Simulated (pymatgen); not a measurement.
# X-ray and neutron powder patterns of KAs₄ClO₆

KAs₄ClO₆, hexagonal, space group P6/mmm (No. 191); a = 5.252 Å and c = 8.880 Å. Both patterns were computed from this one structure by kinematic theory, for Cu Kα₁ radiation (1.5406 Å) and neutrons of 1.494 Å (nuclear scattering alone). The axis Q = 4π sin θ/λ doesn’t depend on the wavelength, so lines of the same planes stand at the same place.

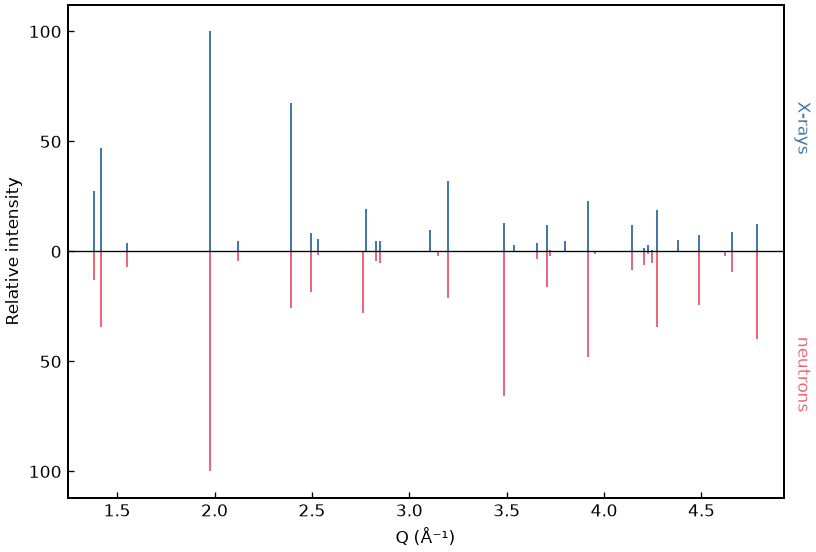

(102), at d = 3.177 Å, is the strongest line with both in the range shown. (203) goes from 13 % with X-rays to 66 % with neutrons. (110) goes from 67 % with X-rays to 26 % with neutrons. X-rays scatter from electrons, so As with 33 of them outweighs O with 8, and the atoms' scattering falls off towards high Q. Neutrons scatter from nuclei, without such a fall-off, and with scattering lengths that have nothing to do with the number of electrons: 6.6 fm for As, 3.7 fm for K, 9.6 fm for Cl and 5.8 fm for O. The X-ray pattern was computed with the atoms at rest, the neutron pattern with B factors of 0.9 to 1.4 Å². Both patterns are scaled to their strongest line in the range shown; lines under about 0.5 % are missing.

Wall times of the underlying runs (pymatgen, KAs4ClO6), all on 1 thread of Arm Neoverse V2, shared host:

| run | wall time |
| --- | --- |
| X-ray powder pattern | 1.2 s |
| neutron powder pattern | 1.1 s |
